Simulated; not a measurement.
# KPO2F2 (Pnma), displaced supercell: relax, then compare functionals

Question: how much do forces, bonds and gap change on relaxation, and how much more on changing the functional?

Program: an electronic-structure code. Level of theory: Kohn-Sham DFT, PBE, PAW set soft_1, plane waves; other functionals as single points. Results are calculated unless marked as measured.

## 1. The starting structure

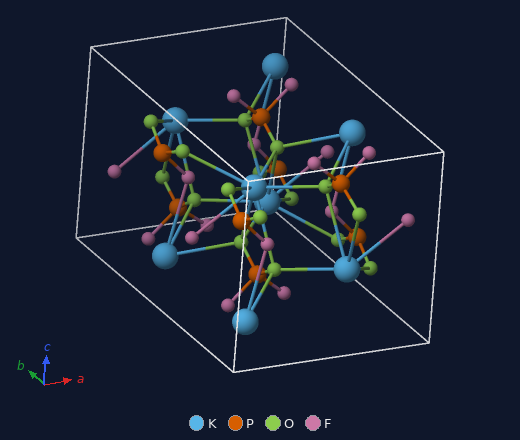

The cell as given, slightly off an axis (potassium blue, phosphorus orange, oxygen green, fluorine pink).

The cell holds 48 atoms: 8 K, 8 P, 16 O and 16 F. Its edges and angles: a = 8.039 Å, b = 12.410 Å, c = 7.635 Å, α = 90.0°, β = 90.0°, γ = 90.0°. KPO2F2 (Pnma, entry of the Crystallography Open Database) (cell 8.039, 6.205, 7.635, 90, 90, 90), 1 x 2 x 1 conventional cells; every coordinate displaced by a Gaussian of 0.03 A.

## 2. Script and output

ASE makes the structure inside the script; the seeds are typed, so the same atoms come back each time. Only Γ is sampled; the cell is 7.6 Å or more across in its periodic directions. That is coarse for a crystal this narrow. Occupations are fixed because a gap is expected. The PAW files are read from a folder beside the script (unnamed code's set soft_1), and the density starts from superposed atoms. These files were made with PBE and serve the other functionals as an approximation. No cutoff is typed, so the potentials' recommended one is used (420 eV, 500 eV under r2SCAN). Relaxations have a force tolerance of 0.05 eV/Å and at most 150 steps, at fixed cell. Other functionals then run as single points, where residual forces and pressure hint at how far their own minimum lies, scaled by the stiffness.

Contents of study.py:

```python
import time
import warnings
import numpy as np
from ase.neighborlist import neighbor_list
from ase.spacegroup import crystal
import dft as az

warnings.simplefilter("ignore", az.DeckWarning)
u = crystal(['K', 'P', 'O', 'F', 'F'], [[0.1486, 0.25, 0.1444], [0.0917, 0.25, 0.6899], [0.098, 0.0443, 0.7816], [0.9399, 0.25, 0.5644], [0.2287, 0.25, 0.5466]],
            spacegroup=62, setting=1, cellpar=[8.039, 6.205, 7.635, 90, 90, 90])
atoms = u.repeat([1, 2, 1])
atoms.rattle(0.03, seed=70051)
atoms.wrap()
bond_cut = {('F', 'K'): 3.04, ('F', 'P'): 2, ('O', 'K'): 3.52, ('O', 'P'): 1.9}  # longest bond (A)
print("formula", atoms.get_chemical_formula(mode="reduce") if len(atoms) < 20 else atoms.get_chemical_formula())
print("cell (A, deg)", np.round(atoms.cell.cellpar(), 3))

def setup(atoms):
    return (
        az.Crystal.from_ase(atoms)
        .calculation()
        .functional("pbe")
        .pseudopotentials("paw", paw={"folder": "./paw"}, xc_functional="pbe")
        .kpoints(1, 1, 1)
        .occupations("fixed")
    )

def relaxed(atoms):
    steps = []
    calc = setup(atoms).relax(force_tolerance=0.05, max_steps=150).forces()
    keep = lambda event: steps.append(event["data"]) if event["event"] == "relax_step" and event["data"].get("accepted", True) else None
    try:
        az.Session.from_yaml(calc.to_yaml()).plan(threads=4).execute(on_event=keep)
    except az.NonConvergedError as error:
        print("relaxation stopped at the step limit:", str(error).split(". ")[0])
    final = atoms.copy()
    final.set_cell(steps[-1].get("cell_ang", atoms.cell))
    final.positions = steps[-1]["positions_ang"]
    print(f"{len(steps)} steps, energy change {steps[-1]['lagrangian_ev'] - steps[0]['lagrangian_ev']:+.3f} eV, largest force component {steps[-1]['allowed_force_max_ev_ang']:.3f} eV/A", flush=True)
    return final

def gap_of(report):
    e = np.concatenate(report["eigenvalues_ev"]); f = np.concatenate(report["occupations"])
    f = f / f.max()  # a half-filled level counts on both sides, so the gap is then zero
    return e[f > 0.3].max(), e[f < 0.7].min()

free = atoms.copy()
free.set_constraint()
before = setup(free).forces().band_table().stress().run(threads=4).report
start = time.time()
final = relaxed(atoms)
final.set_constraint()
print(f"relaxation took {time.time() - start:.0f} s; cell now", final.cell.cellpar().round(3))
after = setup(final).forces().band_table().stress().run(threads=4).report
print("              F (eV/atom)  largest force  gap (eV)  P (GPa)")
for name, r in (("as built", before), ("relaxed", after)):
    homo, lumo = gap_of(r)
    print(f"{name:12s} {r['free_energy_ev'] / len(atoms):12.5f} {np.linalg.norm(r['forces_ev_ang'], axis=1).max():14.3f} {max(lumo - homo, 0):9.3f} {np.trace(r['stress_gpa']) / 3:8.2f}")

def bonds(a):
    i, j, d = neighbor_list("ijd", a, bond_cut)
    pair = np.array(["-".join(sorted(p)) for p in zip(np.array(a.symbols)[i], np.array(a.symbols)[j])])
    return {str(p): (int((pair == p).sum() // 2), round(float(d[pair == p].mean()), 3), round(float(d[pair == p].std()), 3)) for p in sorted(set(pair))}

print("bonds as built (count, mean, spread):", bonds(atoms))
print("bonds relaxed:                       ", bonds(final))
print("other functionals on the relaxed geometry")
print("    functional  rms force (eV/A)  gap (eV)  P (GPa)  time (s)")
for xc, vdw in [("r2scan", None), ("revpbe", "d3bj"), ("pbesol", None), ("hse06", None)]:
    start = time.time()
    try:
        r = setup(final).functional(xc, dispersion=vdw or 'none').forces().band_table().stress().run(threads=4).report
    except az.DftError as error:
        print(xc, 'failed:', str(error)[:110])
        continue
    homo, lumo = gap_of(r)
    print(f"{xc + ('+' + vdw if vdw else ''):>14s} {np.sqrt(np.mean(np.square(r['forces_ev_ang']))):17.3f} {max(lumo - homo, 0):9.3f} {np.trace(r['stress_gpa']) / 3:8.2f} {time.time() - start:9.1f}", flush=True)
```

Run with:

```bash
$ python study.py
```

Output:

```text
formula F16K8O16P8
cell (A, deg) [ 8.039 12.41   7.635 90.    90.    90.   ]
6 steps, energy change -2.507 eV, largest force component 0.034 eV/A
relaxation took 15 s; cell now [ 8.039 12.41   7.635 90.    90.    90.   ]
              F (eV/atom)  largest force  gap (eV)  P (GPa)
as built       -841.54542          6.957     5.452     8.58
relaxed        -841.59765          0.051     5.424     1.29
bonds as built (count, mean, spread): {'F-K': (8, 2.858, 0.054), 'F-P': (16, 1.553, 0.036), 'K-O': (48, 2.924, 0.142), 'O-P': (16, 1.448, 0.025)}
bonds relaxed:                        {'F-K': (8, 2.806, 0.003), 'F-P': (16, 1.595, 0.001), 'K-O': (48, 2.903, 0.134), 'O-P': (16, 1.488, 0.0)}
other functionals on the relaxed geometry
    functional  rms force (eV/A)  gap (eV)  P (GPa)  time (s)
        r2scan             0.336     6.102    -2.74      15.2
   revpbe+d3bj             0.058     5.664     1.07       4.1
        pbesol             0.133     5.352    -0.88       4.3
         hse06             0.483     7.257    -2.65      45.3
```

It took 93 s on 4 threads of Intel Xeon Platinum 8375C at 2.90GHz (Ice Lake), shared host; peak memory 2.2 GiB; 5.3 min of CPU time.

## 3. Analysis

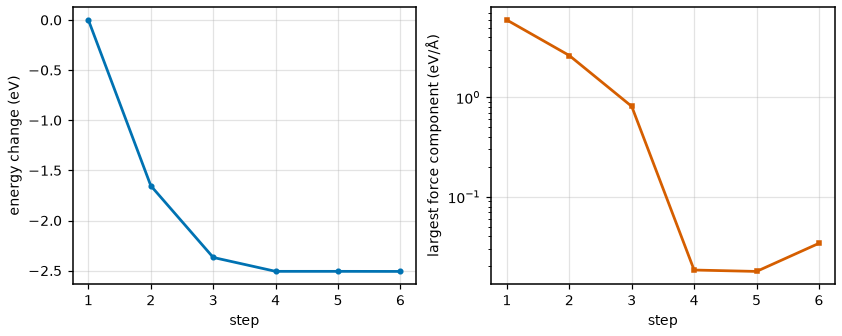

Energy and largest force along the relaxation.

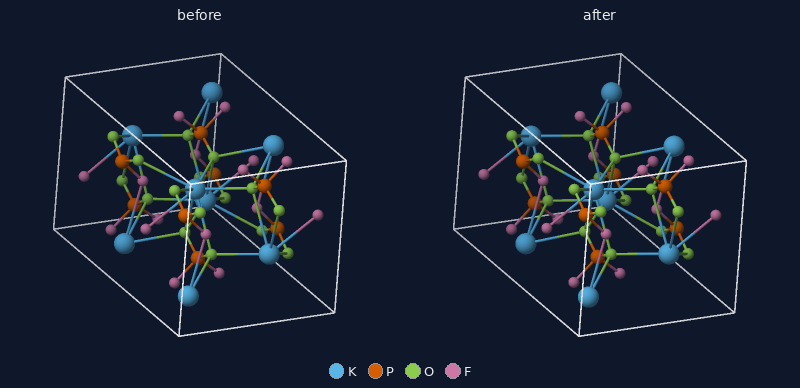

The structure before and after the relaxation, drawn at the same scale.

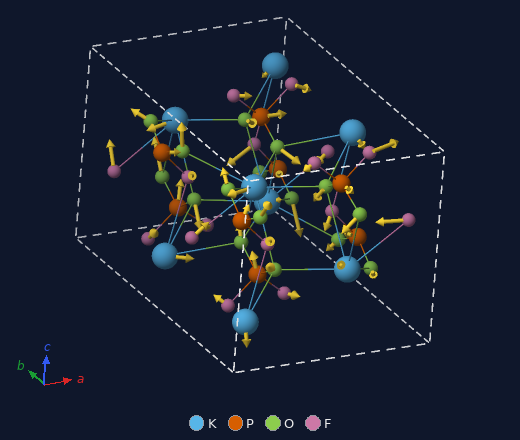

Displacements in the relaxation, exaggerated; the longest in the cell stands for 0.12 Å.

The atoms that moved most (Å):

| atom | dx | dy | dz | length |
| --- | --- | --- | --- | --- |
| O34 | 0.003 | 0.071 | 0.096 | 0.120 |
| F24 | 0.113 | 0.034 | 0.005 | 0.118 |
| O35 | 0.015 | -0.044 | -0.105 | 0.115 |
| F47 | -0.094 | -0.016 | -0.047 | 0.107 |
| O9 | -0.008 | -0.063 | 0.075 | 0.098 |
| K2 | -0.090 | -0.031 | 0.004 | 0.096 |
| O33 | -0.014 | -0.008 | 0.094 | 0.096 |
| F17 | -0.090 | 0.029 | -0.007 | 0.095 |

These labels count atoms from 1, where the script counts from 0.

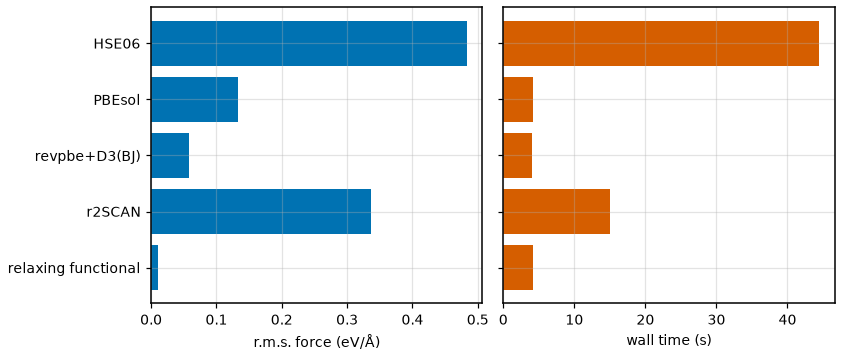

Residual force and time of each functional on the relaxed geometry.

## 4. Outcome

```
energy gained by relaxing              : 52.2 meV/atom
largest force                          : 7.0 → 0.051 eV/Å
gap on the mesh                        : 5.45 → 5.42 eV
pressure                               : 8.58 → 1.29 GPa
residual force on the relaxed geometry : 0.058 eV/Å (revpbe+D3(BJ)) to 0.48 eV/Å (HSE06)
gap under the other functionals        : 5.35 eV (PBEsol) to 7.26 eV (HSE06)
pressure under the other functionals   : -2.7 GPa (r2SCAN) to 1.1 GPa (revpbe+D3(BJ)), against 1.3 GPa for the relaxing one
```

What this shows: Relaxing lowers the energy by 52.2 meV/atom over 6 accepted steps, the start counted, which includes undoing the random displacements of the start. Mean bond lengths within the typed cutoffs (spread in brackets): F-K 2.858 (0.054) → 2.806 (0.003) Å; F-P 1.553 (0.036) → 1.595 (0.001) Å; K-O 2.924 (0.142) → 2.903 (0.134) Å; O-P 1.448 (0.025) → 1.488 (0.000) Å. Relaxing leaves the gap within 0.03 eV of its first value. On that geometry HSE06 leaves the largest residual forces, 0.48 eV/Å r.m.s. against 0.011 for the functional that relaxed it. The other functionals move the gap by up to 1.8 eV, against 0.027 eV for the relaxation. Part of the relaxation's effect on the gap and on the spread of bonds only undoes the random displacements. Unless the band edges fold onto the sampled k-points, the gap at this level is narrower than the printed one, by up to an eV in wide bands, and a small gap may close. Local and semilocal functionals put gaps too low. The files' partial waves and projectors were made with PBE, which enters the differences between functionals, as does r2SCAN's higher cutoff. The hybrid runs on one k-point, and its convergence with cell size wasn't tested, so its results are rough. The k-sampling is coarse for a crystal this narrow and wasn't tested: pressures can be off by a GPa or more, gaps can be off by tenths of an eV or more and small forces by their own size; differences on the same mesh are the more reliable part, a hybrid's apart. Notices that the program raised in these runs, those on memory apart (the script silences some of them): stress exchange threshold loose and stress SCF threshold loose.

[Logs are printed without paths, hosts, clocks, repeated set-up lines and the standing remarks that a program may print on its own settings, such as how far it seeks lower states.]

[Hosts, paths, dates, database ids (printed as entryN), source tags and the programs' standing remarks are cut or masked in the printed files.]

[Scripts of this kind were picked in part by their result: those with far moves, changed bonds, near-zero gaps or large misses at database cells are mostly left out.]
